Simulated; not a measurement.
# P vacancy in AlP: how the atoms around it move

A P vacancy in AlP, a crystal with space group F4̄3m: charge state +1, in a supercell of 53 atoms. The atoms were relaxed with r²SCAN.

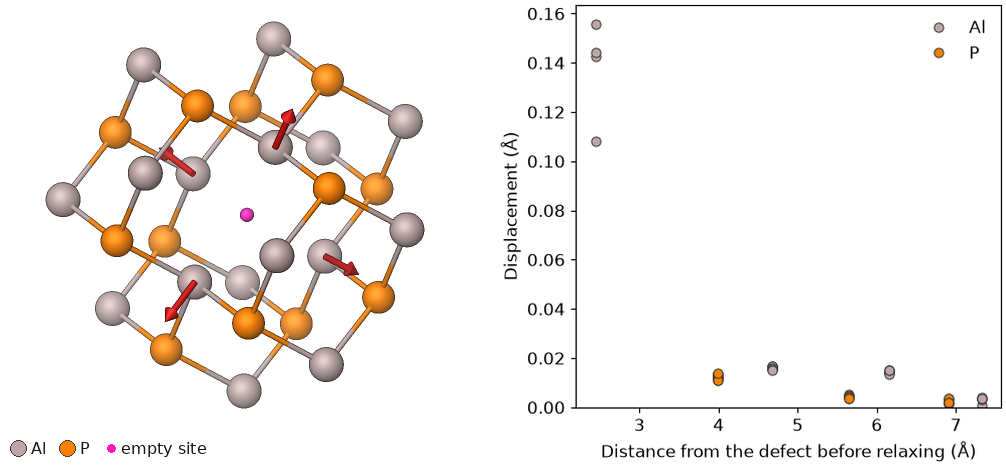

Left: the surroundings of the defect before relaxing, with arrows 10 times as long as the displacements. Right: how far each atom moves.

The nearest neighbours of the empty site are four Al. Their distance from it grows from 2.44 to 2.58 Å on average. The largest displacement is 0.16 Å; beyond 6.0 Å, half the shortest distance between a defect and its periodic image, no atom moves by more than 0.02 Å.

Cost of the run (relaxation of atoms, r2SCAN, Al27P26, 53 atoms, charge +1, k-mesh 2×2×2, cutoff 500 eV): 4.1 min of wall time on 4 threads of Arm Neoverse V2, shared host.
